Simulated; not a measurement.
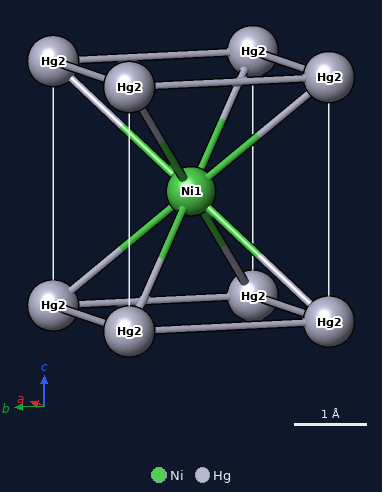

Figure 1. The input geometry (ball-and-stick view of the cell of the calculation, seen at an oblique angle; atoms are numbered from 1 in the order of the input).

**Run report: NiHg, single-point calculation**

The run: single-point calculation of NiHg (P4/mmm, 2 atoms in the cell). Method and program: DFT, LDA, PAW with the program's default frozen-core files, scalar-relativistic, spin-polarised.

The structure derives from a Materials Project entry. It belongs to a series of runs on one base structure; here: stretched by +10 % along [0.0, 0.0, 1.0] at fixed volume; collinear moments without spin-orbit coupling, PAW files. Figures and captions count atoms from 1; the log counts them from 0 in places.

The input
```yaml
crystal:
  lattice:
    - [3.0056516069, 0.0, 0.0]
    - [0.0, 3.0056516069, 0.0]
    - [0.0, 0.0, 3.4675894]
  atoms:
    - { symbol: Ni, position: [0.5, 0.5, 0.5], spin: 1.5 }
    - { symbol: Hg, position: [0.0, 0.0, 0.0] }
magnetization:
  spin_polarized: true
kpoints:
  mp_grid: { grid: [10, 10, 9] }
scf:
  occupations: { method: fermi_dirac, width: 0.05 }
  lower_state_search: "off"
hamiltonian:
  xc: lda
  pseudopotentials: { kind: paw }
output:
  forces: true
  stress: true
  eigenvalues: true
```

Launch command:
```bash
dft run input.yaml --threads 2 --pin off --max-ram 4096MiB --backend cpu --events-out ev --progress --plain --runs-dir out
```

What the program printed
```
Engine: dft, x86_64-unknown-linux-gnu
Pseudopotentials: kind: paw
Pseudopotential: Ni, paw, valence charge 18, recommended cutoff 420 eV (normal), Ni.paw
Pseudopotential: Hg, paw, valence charge 20, recommended cutoff 420 eV (normal), Hg.paw
Functional definition: SPW92
  exchange = slater_x
  correlation = pw_c
Crystal: 2 atoms, lattice volume = 31.326 Å³
Basis set: ecut = 420 eV, 611 PW (Γ)
Bands: 24, of which v1, the nominal top of the filled ones, is band 19 counted from 1 (18 counted from 0)
Symmetry: 16 space group operations
Space group: P4/mmm (ITA 123), of the structure as read, at distance tolerance 3.2e-5 Å
Magnetic group: BNS 123.339 (UNI 999), of the structure as read, at distance tolerance 3.2e-5 Å
k-points: 105 of 900
Non-local potential: Ni, projectors of the file, l = 0: 3, l = 1: 2, l = 2: 3, l = 3: 1
Non-local potential: Hg, projectors of the file, l = 0: 3, l = 1: 2, l = 2: 2, l = 3: 1
PAW form: soft (Blöchl's): semilocal exchange-correlation on the pseudo side does not see the compensation charge
PAW frozen core: Ni, regenerated for the run's functional, and the local potential with it (the file was generated under x = pbe(κ = 0.804, μ = 0.2195149727645171), c = pbe(β = 0.06672455060314922))
PAW frozen core: Hg, regenerated for the run's functional, and the local potential with it (the file was generated under x = pbe(κ = 0.804, μ = 0.2195149727645171), c = pbe(β = 0.06672455060314922))
PAW one-centre angular grid: Ni, 590 points (default); XC on 64 Gauss nodes
PAW one-centre angular grid: Hg, 590 points (default); XC on 64 Gauss nodes
Initial density: superposition of atomic densities (chi_scale 0.1, normalization cell)
Starting moments: Σ|m| = 1.5 μB on 1 of 2 sites
Initial wavefunctions: pseudopotential atomic-orbital guess
Functional: x = slater, c = lda
SCF iter   1: F=—  HF=-19297.845756 eV  |F-HF|=—  |Δ(HF+E_count)|=         —  Δρ=2.23e-1 (↑4.47e-2 ↓2.23e-1)  dr2=1.80e1  dr2_m=3.16e0  M=0.127 μB ∫|m|=0.225 μB  β_m=0.30  ethr=3.10e-3  ⟨swp⟩=5.4  Hψ=19119  notcnv=0
preconditioner: auto → Kerker (q_TF=auto, 2.818 Å⁻¹)  [metal: Δε(μ)=0.045 eV  Ē_g=11.622 eV  σ=0.050 eV  W_gap=0.22  n_scr=14 (ndim 8)  ℏωp=31.1 eV  f_vac=0.000  D(μ)=0.45/eV (n_scr^D=0)]
spin=Collinear: Kerker preconditioning applied to the charge; magnetization (m = ρ↑ − ρ↓) channel mixes plain (no charge-response kernel on spin).
SCF iter   2: F=—  HF=-19296.049751 eV  |F-HF|=—  |Δ(HF+E_count)|=    1.80e0  Δρ=7.57e-2 (↑7.57e-2 ↓4.37e-2)  dr2=1.18e0  dr2_m=8.04e-1  M=0.342 μB ∫|m|=0.454 μB  β_m=0.30  ethr=3.10e-3  ⟨swp⟩=3.0  Hψ=12317  notcnv=0  defer=122
SCF iter   3: F=—  HF=-19295.751635 eV  |F-HF|=—  |Δ(HF+E_count)|=   2.98e-1  Δρ=6.59e-2 (↑3.63e-2 ↓6.59e-2)  dr2=1.36e0  dr2_m=6.54e-1  M=0.231 μB ∫|m|=0.334 μB  β_m=0.30  ethr=3.10e-3  ⟨swp⟩=2.1  Hψ=8694  notcnv=0  defer=97
SCF iter   4: F=—  HF=-19295.431924 eV  |F-HF|=—  |Δ(HF+E_count)|=   3.20e-1  Δρ=4.86e-2 (↑4.86e-2 ↓1.70e-2)  dr2=2.36e-1  dr2_m=2.73e-1  M=0.266 μB ∫|m|=0.368 μB  β_m=0.30  ethr=3.10e-3  ⟨swp⟩=2.4  Hψ=7874  notcnv=0  defer=97
SCF iter   5: F=—  HF=-19295.469802 eV  |F-HF|=—  |Δ(HF+E_count)|=   3.79e-2  Δρ=2.93e-2 (↑2.58e-2 ↓2.93e-2)  dr2=1.36e-2  dr2_m=2.15e-1  M=0.210 μB ∫|m|=0.302 μB  β_m=0.30  ethr=6.21e-4  ⟨swp⟩=2.1  Hψ=8705  notcnv=0  defer=88
SCF iter   6: F=—  HF=-19295.474000 eV  |F-HF|=—  |Δ(HF+E_count)|=   4.20e-3  Δρ=2.51e-2 (↑2.51e-2 ↓1.96e-2)  dr2=1.03e-2  dr2_m=1.43e-1  M=0.183 μB ∫|m|=0.267 μB  β_m=0.30  ethr=3.59e-5  ⟨swp⟩=2.0  Hψ=9688  notcnv=0  defer=88
Mixer restart at iter 6: flushing history
spin-set hold released at iteration 6 (site moments contracting): the magnetisation degrees of freedom join the quasi-Newton model from the next iteration; the mixer history was flushed
SCF iter   7: F=—  HF=-19295.481578 eV  |F-HF|=—  |Δ(HF+E_count)|=   7.58e-3  Δρ=2.03e-2 (↑1.82e-2 ↓2.03e-2)  dr2=1.41e-3  dr2_m=1.06e-1  M=0.152 μB ∫|m|=0.226 μB  β_m=0.65  ethr=2.71e-5  ⟨swp⟩=1.5  Hψ=5847  notcnv=0  defer=88
SCF iter   8: F=—  HF=-19295.527029 eV  |F-HF|=—  |Δ(HF+E_count)|=   4.55e-2  Δρ=2.35e-2 (↑2.35e-2 ↓9.14e-3)  dr2=2.10e-1  dr2_m=1.54e-2  M=0.076 μB ∫|m|=0.115 μB  β_m=0.56  ethr=3.71e-6  ⟨swp⟩=3.0  Hψ=10852  notcnv=0  defer=88
SCF iter   9: F=—  HF=-19295.503538 eV  |F-HF|=—  |Δ(HF+E_count)|=   2.35e-2  Δρ=3.32e-3 (↑2.59e-3 ↓3.32e-3)  dr2=7.76e-3  dr2_m=3.59e-4  M=0.007 μB ∫|m|=0.017 μB  β_m=0.63  ethr=3.71e-6  ⟨swp⟩=2.5  Hψ=11695  notcnv=0  defer=89
SCF iter  10: F=—  HF=-19295.502962 eV  |F-HF|=—  |Δ(HF+E_count)|=   5.76e-4  Δρ=7.02e-4 (↑6.99e-4 ↓7.02e-4)  dr2=2.93e-5  dr2_m=1.33e-4  M=0.008 μB ∫|m|=0.014 μB  β_m=0.82  ethr=3.71e-6  ⟨swp⟩=2.0  Hψ=5994  notcnv=0  defer=89
SCF iter  11: F=—  HF=-19295.503187 eV  |F-HF|=—  |Δ(HF+E_count)|=   2.25e-4  Δρ=1.05e-3 (↑1.05e-3 ↓7.79e-4)  dr2=6.88e-4  dr2_m=1.08e-5  M=0.002 μB ∫|m|=0.004 μB  β_m=0.82  ethr=7.71e-8  ⟨swp⟩=2.1  Hψ=8812  notcnv=0  defer=89
SCF iter  12: F=—  HF=-19295.503128 eV  |F-HF|=—  |Δ(HF+E_count)|=   5.91e-5  Δρ=4.37e-5 (↑4.37e-5 ↓3.54e-5)  dr2=4.03e-7  dr2_m=2.24e-7  M=-0.000 μB ∫|m|=0.000 μB  β_m=0.87  ethr=7.71e-8  ⟨swp⟩=2.0  Hψ=8793  notcnv=0  defer=89
SCF iter  13: F=—  HF=-19295.503128 eV  |F-HF|=—  |Δ(HF+E_count)|=   7.85e-7  Δρ=2.53e-5 (↑8.34e-6 ↓2.53e-5)  dr2=1.39e-7  dr2_m=3.88e-8  M=0.000 μB ∫|m|=0.000 μB  β_m=0.91  ethr=2.63e-10  ⟨swp⟩=6.9  Hψ=23387  notcnv=0
iter 14 did not close the SCF: its close was put off for a magnetic moment that had not settled (scf_convergence_deferred on its scf_iter line)
SCF iter  14: F=-19295.503128 eV  HF=-19295.503129 eV  |F-HF|=1.35e-8  |Δ(HF+E_count)|=   1.34e-8  Δρ=7.89e-6 (↑7.89e-6 ↓2.13e-6)  dr2=1.78e-8  dr2_m=5.22e-9  M=0.000 μB ∫|m|=0.000 μB  β_m=0.95  ethr=2.63e-10  ⟨swp⟩=3.8  Hψ=15348  notcnv=0
SCF iter  15: F=-19295.503129 eV  HF=-19295.503129 eV  |F-HF|=2.32e-9  |Δ(HF+E_count)|=  3.13e-10  Δρ=1.70e-6 (↑1.52e-6 ↓1.70e-6)  dr2=2.79e-9  dr2_m=5.55e-12  M=0.000 μB ∫|m|=0.000 μB  ethr=4.69e-11  ⟨swp⟩=2.0  Hψ=14438  notcnv=0
WARN: the starting moments were not kept: the SCF closed with an absolute magnetisation of 2.0e-6 μB, where they sum to 1.5 μB in size (1 site). That is at most 0.1 of that sum. Measured as dr2_m measures the in/out step, that magnetisation stands 2.8e-12 eV from none, at or under the dr2_threshold of 1.0e-7 eV: it is no larger than a step whose dr2_m would equal this threshold. The system may hold no moment; this SCF shows only that its start led to no more than that. To try another start: raise the starting moments (crystal.atoms[].spin, magnetization.per_species, magnetization.initial_magnetization, or on a non-collinear deck that types none of these the spinor_matrix: blocks that start its atoms; where the total moment is fixed, keep their sum and leave initial_magnetization as it is; typed ones take the place of any that the run laid by itself, positive ones on a crystal's lanthanoids without a Hubbard term where scf.initial_density.shell_occupations: [] is typed) or, if the notice of its spin-set hold's release reads "site moments contracting" or "site moments show no strong build", lengthen the hold (scf.mixing.spin_hold: { on: { confirm: 4 } }). Each may lead to a state that holds a moment. A second SCF, from the converged charge density, with the starting moments and any scf.initial_density.shell_occupations laid on it anew, would have followed, and was not run: the deck does not ask for one (magnetization.retry_lost_moments is false, the default). To let it run, set magnetization.retry_lost_moments: true and run the deck again, where that key's refused combinations let it; where memory then withholds it, that run's warning says so.
SCF 1 converged in 15 iterations: F = -19295.503129 eV  dr2 = 2.79e-9
  greatest PAW one-centre occupation: 1.002 electrons in one spin orbital (limit 2), on the Ni atom at site 0 (counted from 0), in its partial waves of l = 1
```

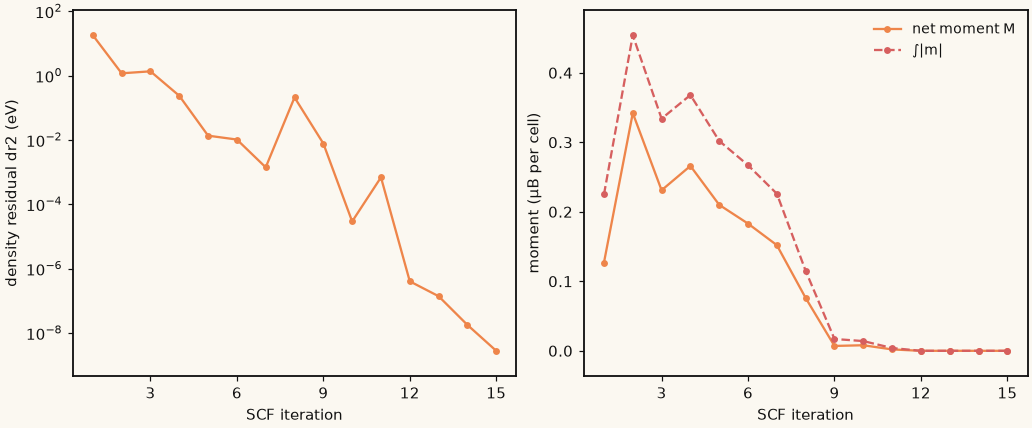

Figure 2. Convergence of the self-consistent field: density residual dr2 and magnetic moment against the SCF iteration. The residual falls unevenly and jumps up by a factor of two or more 2 times on the way down. The net moment goes from 0.1 to 0.0 μB per cell, and ∫|m| falls to zero.

```
SCF converged after 15 iterations
Magnetization: 0.0000 μB (19.0000 up, 19.0000 down)
Absolute magnetization: 0.0000 μB (∫|ρ↑−ρ↓|, with the PAW one-centre terms)
Spin contamination: 0.0000 ħ² per cell (⟨S²⟩ above its minimum at these occupations)
Per-site moments (μB) at R_I (Å): [(-5.295593419005175e-7, 1.1314097383543544), (-2.1787174386209176e-8, 1.1314097383543544)]
Free energy (F): -19295.503129 eV
Harris-Foulkes:  -19295.503129 eV  (|F-HF|=2.32e-9)
Internal energy: -19295.494078 eV  (E = F + TS)
E sigma→0 (E₀):  -19295.498603 eV
Entropy (-TS):   -0.009050 eV (-4.525 meV/atom)
Fermi energy:    17.553119 eV
--- Per-component energies (eV) ---
  E_band       = -622.205639
  E_kinetic    = 888.441963
  E_local      = -5867.519690  (includes V_loc(G=0)·N_el)
  E_nonlocal   = 726.564166
  E_hartree    = 2493.233355
  E_xc         = -302.954937
  E_vxc        = -370.728880  (∫ρ·V_xc dr)
  E_paw        = -11224.866644  (= ΣΔE_a)
  E_vpaw       = -985.434610  (= ΣTr[D̂ρ^β])
  E_aug_tail   = 0.001235  (compensation charges beyond the density's cutoff)
  E_ewald      = -6009.403740
  E_core_change = 1.010213  (= ΣΔE_core)
  E_smearing   = -0.009050  (= −TS)
  E_closure    = 0.000000  (closes the sum)
  Σ components = -19295.503129   (vs F -19295.503129, Δ=0.00e0)
--- Forces (eV/Å), atoms counted from 1 ---
  atom   1  Ni     0.00000000     0.00000000     0.00000000
  atom   2  Hg    -0.00000000     0.00000000     0.00000000
  max |Σ_I F_I| component: 9.78e-29 eV/Å
--- Stress (GPa, compression-positive) ---
      -11.747633       0.000000       0.000000
        0.000000     -11.747633       0.000000
        0.000000       0.000000     -12.947756
  P = ⅓ Tr σ = -12.1477 GPa (-121.477 kbar)
--- Band table (eV; the first three rows and the last of 210) ---
  k-point 0 ↑: bands = ["-97.8179", "-84.1650", "-46.0855", "-46.0841", "-46.0841", "-45.0138", "-45.0102", "-45.0102", "7.5101", "9.0803", "9.3941", "10.8347", "10.8347", "11.1731", "15.9499", "16.2365", "16.8730", "16.8730", "16.9319", "20.8622", "25.0486", "25.0486", "26.2431", "31.2330"]
  k-point 1 ↑: bands = ["-97.8179", "-84.1650", "-46.0860", "-46.0839", "-46.0839", "-45.0143", "-45.0103", "-45.0103", "7.6646", "9.0999", "9.4783", "10.8175", "10.8175", "11.1818", "15.9138", "16.1895", "16.7987", "16.7987", "16.9170", "19.7168", "25.3744", "25.3744", "27.6517", "31.2329"]
  k-point 2 ↑: bands = ["-97.8179", "-84.1650", "-46.0872", "-46.0834", "-46.0834", "-45.0157", "-45.0107", "-45.0107", "8.0739", "9.1505", "9.7614", "10.7742", "10.7742", "11.2041", "15.8215", "15.8922", "16.6246", "16.6246", "16.8792", "17.8779", "26.2880", "26.2880", "30.2497", "31.4037"]
  k-point 104 ↓: bands = ["-97.8153", "-84.1635", "-46.1259", "-46.1259", "-46.0818", "-45.0236", "-45.0236", "-45.0163", "9.2305", "9.6340", "9.6340", "11.3728", "11.9387", "15.0333", "15.1427", "15.1427", "16.8623", "17.1535", "19.8510", "21.8540", "21.8540", "22.5686", "23.5324", "24.0582"]
```

Results in brief

| quantity | value |
| --- | --- |
| outcome | converged |
| space group (tolerance 0.01 Å) | P4/mmm (123) |
| electrons treated | 38 |
| free energy | −19295.5031 eV |
| Fermi energy | 17.553 eV |
| net moment of the cell | 0.00 μB |
| integrated absolute moment | 0.00 μB |
| pressure | −12.15 GPa |
| largest force (length of the vector) | under 0.001 eV/Å |
| hardware | 2 threads of Intel Xeon @ 2.50GHz (Skylake/Cascade Lake), 32 GiB of memory available, shared host |
| wall time | 11 s (CPU time 19 s) |
| peak memory | 0.45 GiB |

Notes

The program warns: some starting moments were not kept. Spin–orbit coupling is left out, which matters for Hg. The cell is under a tension of 12.1 GPa at this level, so it is not at its equilibrium volume.
